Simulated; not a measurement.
# NbAs: electron bands, by element

NbAs, tetragonal, space group I4₁md (No. 109), a = 3.452 Å and c = 11.680 Å. Computed with PBE (a plane-wave cutoff of 420 eV and 14 × 14 × 14 k-points). The size of the dots shows how much of each state lies on each element, as shares of the weight projected on atoms.

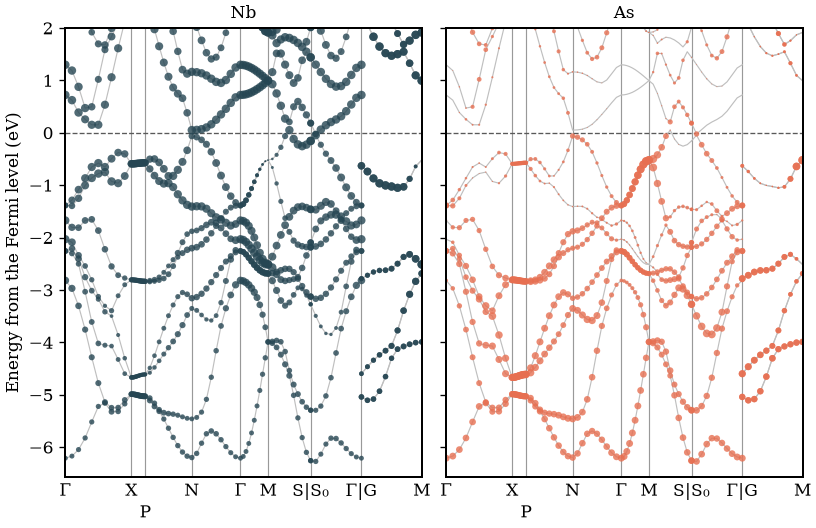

Within 0.3 eV of the Fermi level the states on these lines have 86 % of their weight on Nb and 14 % on As. The run leaves out spin–orbit coupling, which splits some of these bands by up to a few tenths of an eV.

Cost of the run (SCF, bands and DOS, PBE, NbAs, 4 atoms, k-mesh 14×14×14, cutoff 420 eV, dense mesh 24×24×24): 87 s of wall time on 2 threads of Intel Xeon Platinum 8488C (Sapphire Rapids), shared host.
